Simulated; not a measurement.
**Field-gradient calculation, with input and output: Cs₂NaC₆N₉ (part 1 of 2)**

System: Cs₂NaC₆N₉ (P6₃/m, 36 atoms in the cell).
Method: DFT, PBE, plane waves, PAW, no spin polarisation.

The structure derives from a Materials Project entry. Figures and captions count atoms from 1; the log counts them from 0 in places.

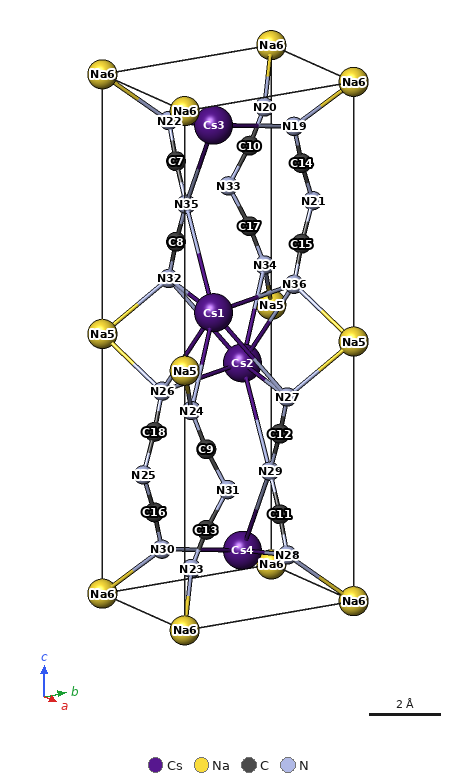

Figure 1. The structure (ball-and-stick view of the cell of the calculation, seen slightly off an axis; atoms are numbered from 1 in the order of the input).

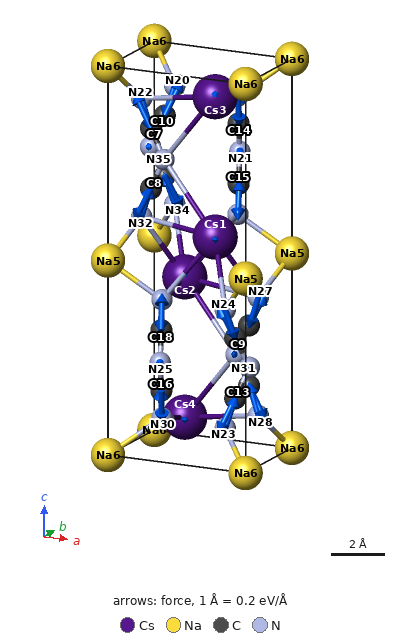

Figure 2. Forces on the atoms as blue arrows (ball-and-stick view of the cell of the calculation, seen slightly off an axis; atoms are numbered from 1 in the order of the input). The largest act on all 12 C atoms (0.30 eV/Å); N19, N20, N22, N23, N24, N26 and 6 more (0.27 eV/Å). The geometry is not a stationary point of this energy.

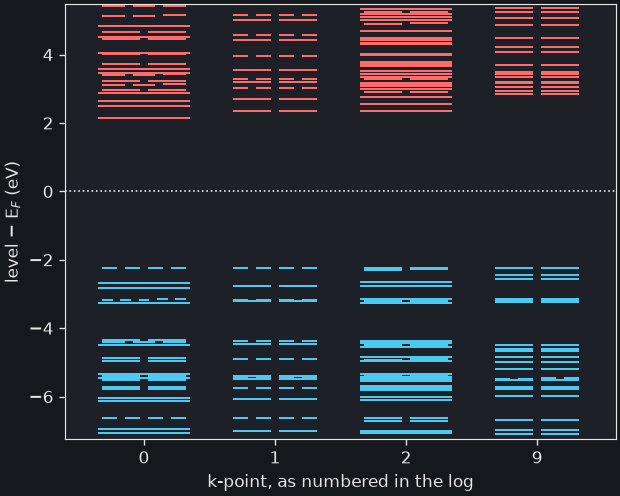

Figure 3. Kohn–Sham levels near the Fermi level (dotted) at the few k-points that the log prints; levels within 0.02 eV of each other stand side by side. Among these points the highest filled and lowest empty levels are 4.39 eV apart, which is the gap on the mesh.

These pictures come from the run below.

### Input file
```yaml
crystal:
  lattice:
    - [7.2400321575, 0.0, 0.0]
    - [-3.6200160788, 6.2700517726, 0.0]
    - [0.0, 0.0, 14.849828]
  atoms:
    - { symbol: Cs, position: [0.6666666667, 0.3333333333, 0.569546] }
    - { symbol: Cs, position: [0.3333333333, 0.6666666667, 0.430454] }
    - { symbol: Cs, position: [0.6666666667, 0.3333333333, 0.930454] }
    - { symbol: Cs, position: [0.3333333333, 0.6666666667, 0.069546] }
    - { symbol: Na, position: [0.0, 0.0, 0.5] }
    - { symbol: Na, position: [0.0, 0.0, 0.0] }
    - { symbol: C, position: [0.197706, 0.339984, 0.827568] }
    - { symbol: C, position: [0.197706, 0.339984, 0.672432] }
    - { symbol: C, position: [0.857722, 0.197706, 0.327568] }
    - { symbol: C, position: [0.142278, 0.802294, 0.827568] }
    - { symbol: C, position: [0.802294, 0.660016, 0.172432] }
    - { symbol: C, position: [0.802294, 0.660016, 0.327568] }
    - { symbol: C, position: [0.857722, 0.197706, 0.172432] }
    - { symbol: C, position: [0.660016, 0.857722, 0.827568] }
    - { symbol: C, position: [0.660016, 0.857722, 0.672432] }
    - { symbol: C, position: [0.339984, 0.142278, 0.172432] }
    - { symbol: C, position: [0.142278, 0.802294, 0.672432] }
    - { symbol: C, position: [0.339984, 0.142278, 0.327568] }
    - { symbol: "N", position: [0.672609, 0.806864, 0.902088] }
    - { symbol: "N", position: [0.193136, 0.865745, 0.902088] }
    - { symbol: "N", position: [0.644015, 0.931201, 0.75] }
    - { symbol: "N", position: [0.134255, 0.327391, 0.902088] }
    - { symbol: "N", position: [0.806864, 0.134255, 0.097912] }
    - { symbol: "N", position: [0.806864, 0.134255, 0.402088] }
    - { symbol: "N", position: [0.355985, 0.068799, 0.25] }
    - { symbol: "N", position: [0.327391, 0.193136, 0.402088] }
    - { symbol: "N", position: [0.865745, 0.672609, 0.402088] }
    - { symbol: "N", position: [0.865745, 0.672609, 0.097912] }
    - { symbol: "N", position: [0.712814, 0.644015, 0.25] }
    - { symbol: "N", position: [0.327391, 0.193136, 0.097912] }
    - { symbol: "N", position: [0.931201, 0.287186, 0.25] }
    - { symbol: "N", position: [0.134255, 0.327391, 0.597912] }
    - { symbol: "N", position: [0.068799, 0.712814, 0.75] }
    - { symbol: "N", position: [0.193136, 0.865745, 0.597912] }
    - { symbol: "N", position: [0.287186, 0.355985, 0.75] }
    - { symbol: "N", position: [0.672609, 0.806864, 0.597912] }
kpoints:
  mp_grid: { grid: [5, 5, 2] }
scf:
  occupations: { method: fermi_dirac, width: 0.02 }
  lower_state_search: "off"
hamiltonian:
  xc: pbe
  pseudopotentials: { kind: paw }
output:
  forces: true
  stress: true
  populations: true
  efg:
    quadrupole_moments_barn: { Cs: -0.00343, Na: 0.104, "N": 0.02044 }
    contact_densities: true
```

Launch command:
```bash
dft run input.yaml --threads 1 --pin off --max-ram 2560MiB --backend cpu --events-out ev --progress --plain --runs-dir out
```

### What the program printed
```
Cs: output.efg is read without spin–orbit coupling, which moves field gradients at and beside such atoms by some per cent and up to a factor of two; PAW files take it under magnetization.noncollinear and magnetization.spin_orbit
Engine: dft, x86_64-unknown-linux-gnu
Pseudopotentials: kind: paw
Pseudopotential: Cs, paw, valence charge 9, recommended cutoff 420 eV (normal), Cs.paw
Pseudopotential: Na, paw, valence charge 9, recommended cutoff 420 eV (normal), Na.paw
Pseudopotential: C, paw, valence charge 4, recommended cutoff 420 eV (normal), C.paw
Pseudopotential: N, paw, valence charge 5, recommended cutoff 420 eV (normal), N.paw
Functional definition: PBE
  parameter kappa = 0.804
  parameter beta = 0.06672455060314922
  exchange = pbe_x(kappa = kappa, mu = beta*pi^2/3)
  correlation = pbe_c(beta = beta)
Crystal: 36 atoms, lattice volume = 674.114 Å³
Basis set: ecut = 420 eV, 13225 PW (Γ), exchange–correlation on 100×100×200 points (8 copies of the dense FFT grid, shifted against one another)
Bands: 132, of which v1, the nominal top of the filled ones, is band 96 counted from 1 (95 counted from 0)
Symmetry: 12 space group operations
Space group: P63/m (ITA 176), of the structure as read, at distance tolerance 8.8e-5 Å
k-points: 10 of 50
Non-local potential: Cs, projectors of the file, l = 0: 3, l = 1: 2, l = 2: 2, l = 3: 2
Non-local potential: Na, projectors of the file, l = 0: 3, l = 1: 2, l = 2: 1
Non-local potential: C, projectors of the file, l = 0: 2, l = 1: 2, l = 2: 1
Non-local potential: N, projectors of the file, l = 0: 2, l = 1: 2, l = 2: 1
PAW form: soft (Blöchl's): semilocal exchange-correlation on the pseudo side does not see the compensation charge
PAW one-centre angular grid: Cs, 194 points (default); XC on 64 Gauss nodes
PAW one-centre angular grid: Na, 110 points (default); XC on 64 Gauss nodes
PAW one-centre angular grid: C, 110 points (default); XC on 64 Gauss nodes
PAW one-centre angular grid: N, 110 points (default); XC on 64 Gauss nodes
Initial density: superposition of atomic densities (neutral atoms: chi_scale 0, normalization atom), corrected by the library's trained network
Initial wavefunctions: pseudopotential atomic-orbital guess
Functional: x = pbe(κ = 0.804, μ = 0.2195149727645171), c = pbe(β = 0.06672455060314922)
SCF iter   1: F=—  HF=-35581.941836 eV  |F-HF|=—  |Δ(HF+E_count)|=         —  Δρ=5.37e-3  dr2=3.65e-1  ethr=1.77e-3  ⟨swp⟩=8.0  Hψ=6642  notcnv=0  defer=84
preconditioner: auto → Resta (q_TF=auto, 2.213 Å⁻¹)  ε∞=2.9  [insulator: Δε(μ)=4.412 eV  Ē_g=13.866 eV  σ=0.020 eV  W_gap=1.00  n_scr=136 (ndim 8)  ℏωp=19.0 eV  f_vac=0.095  D(μ)=0.00/eV (n_scr^D=0)  ε∞_Penn≈2.9]
SCF iter   2: F=—  HF=-35581.923178 eV  |F-HF|=—  |Δ(HF+E_count)|=   1.87e-2  Δρ=4.00e-3  dr2=9.45e-2  ethr=1.90e-4  ⟨swp⟩=2.2  Hψ=2245  notcnv=0  defer=300
SCF iter   3: F=—  HF=-35581.911445 eV  |F-HF|=—  |Δ(HF+E_count)|=   1.17e-2  Δρ=1.29e-3  dr2=1.11e-2  ethr=4.92e-5  ⟨swp⟩=2.0  Hψ=1822  notcnv=0  defer=300
SCF iter   4: F=—  HF=-35581.914379 eV  |F-HF|=—  |Δ(HF+E_count)|=   2.93e-3  Δρ=4.55e-4  dr2=1.64e-3  ethr=5.77e-6  ⟨swp⟩=2.2  Hψ=1607  notcnv=0  defer=300
SCF iter   5: F=—  HF=-35581.914440 eV  |F-HF|=—  |Δ(HF+E_count)|=   6.11e-5  Δρ=1.25e-4  dr2=1.53e-4  ethr=8.54e-7  ⟨swp⟩=2.0  Hψ=1860  notcnv=0  defer=300
SCF iter   6: F=—  HF=-35581.914520 eV  |F-HF|=—  |Δ(HF+E_count)|=   7.98e-5  Δρ=3.55e-5  dr2=1.28e-5  ethr=7.99e-8  ⟨swp⟩=2.0  Hψ=1924  notcnv=0  defer=300
SCF iter   7: F=—  HF=-35581.914392 eV  |F-HF|=—  |Δ(HF+E_count)|=   1.28e-4  Δρ=1.18e-5  dr2=1.17e-6  ethr=6.67e-9  ⟨swp⟩=2.0  Hψ=2036  notcnv=0  defer=300
SCF iter   8: F=-35581.914393 eV  HF=-35581.914393 eV  |F-HF|=8.90e-8  |Δ(HF+E_count)|=   1.15e-6  Δρ=3.82e-6  dr2=9.49e-8  ethr=5.21e-11  ⟨swp⟩=14.1  Hψ=8777  notcnv=0
SCF 1 converged in 8 iterations: F = -35581.914393 eV  dr2 = 9.49e-8
  greatest PAW one-centre occupation: 0.999 electrons in one spin orbital (limit 2), on the Na atom at site 5 (counted from 0), in its partial waves of l = 0
SCF converged after 8 iterations
Free energy (F): -35581.914393 eV
Harris-Foulkes:  -35581.914393 eV  (|F-HF|=8.90e-8)
Internal energy: -35581.914393 eV  (E = F + TS)
E sigma→0 (E₀):  -35581.914393 eV
Fermi energy:    3.680910 eV
--- Per-component energies (eV) ---
  E_band       = -1500.423266
  E_kinetic    = 4202.867934
  E_local      = -12673.748831  (includes V_loc(G=0)·N_el)
  E_nonlocal   = 1526.429851
  E_hartree    = 4342.021094
  E_xc         = -2400.538650
  E_vxc        = -2647.055653  (∫ρ·V_xc dr)
  E_paw        = -24280.264654  (= ΣΔE_a)
  E_vpaw       = -592.968093  (= ΣTr[D̂ρ^β])
  E_aug_tail   = 0.001614  (compensation charges beyond the density's cutoff)
  E_ewald      = -6298.682751
  E_smearing   = -0.000000  (= −TS)
  E_closure    = 0.000000  (closes the sum)
  Σ components = -35581.914393   (vs F -35581.914393, Δ=0.00e0)
--- Forces (eV/Å), atoms counted from 1 ---
  atom   1  Cs     0.00000000     0.00000000    -0.04860740
  atom   2  Cs    -0.00000000    -0.00000000     0.04860740
  atom   3  Cs     0.00000000     0.00000000     0.04860740
  atom   4  Cs    -0.00000000    -0.00000000    -0.04860740
  atom   5  Na     0.00000000     0.00000000     0.00000000
  atom   6  Na     0.00000000     0.00000000     0.00000000
  atom   7  C     -0.14770485    -0.03163122     0.26476678
  atom   8  C     -0.14770485    -0.03163122    -0.26476678
  atom   9  C     -0.04645898    -0.14373176     0.26476678
  atom  10  C      0.04645898     0.14373176     0.26476678
  atom  11  C      0.14770485     0.03163122    -0.26476678
  atom  12  C      0.14770485     0.03163122     0.26476678
  atom  13  C     -0.04645898    -0.14373176    -0.26476678
  atom  14  C      0.10124587    -0.11210054     0.26476678
  atom  15  C      0.10124587    -0.11210054    -0.26476678
  atom  16  C     -0.10124587     0.11210054    -0.26476678
  atom  17  C      0.04645898     0.14373176    -0.26476678
  atom  18  C     -0.10124587     0.11210054     0.26476678
  atom  19  N     -0.05534774     0.07532769    -0.25144180
  atom  20  N     -0.03756183    -0.08559639    -0.25144180
  atom  21  N     -0.02850009     0.03494776     0.00000000
  atom  22  N      0.09290957     0.01026870    -0.25144180
  atom  23  N      0.03756183     0.08559639     0.25144180
  atom  24  N      0.03756183     0.08559639    -0.25144180
  atom  25  N      0.02850009    -0.03494776     0.00000000
  atom  26  N      0.05534774    -0.07532769    -0.25144180
  atom  27  N     -0.09290957    -0.01026870    -0.25144180
  atom  28  N     -0.09290957    -0.01026870     0.25144180
  atom  29  N     -0.04451569    -0.00720792     0.00000000
  atom  30  N      0.05534774    -0.07532769     0.25144180
  atom  31  N      0.01601560     0.04215568     0.00000000
  atom  32  N      0.09290957     0.01026870     0.25144180
  atom  33  N     -0.01601560    -0.04215568     0.00000000
  atom  34  N     -0.03756183    -0.08559639     0.25144180
  atom  35  N      0.04451569     0.00720792     0.00000000
  atom  36  N     -0.05534774     0.07532769     0.25144180
  max |Σ_I F_I| component: 1.53e-16 eV/Å
--- Stress (GPa, compression-positive) ---
        0.109108       0.000000       0.000000
       -0.000000       0.109108       0.000000
        0.000000       0.000000      -0.685563
  P = ⅓ Tr σ = -0.1558 GPa (-1.558 kbar)
```

Timing: the run behind this (36 atoms in its input) took 46 s (wall time) on one thread of Intel Xeon 6975P-C (Granite Rapids). The host was shared with other jobs. The program was a development build.
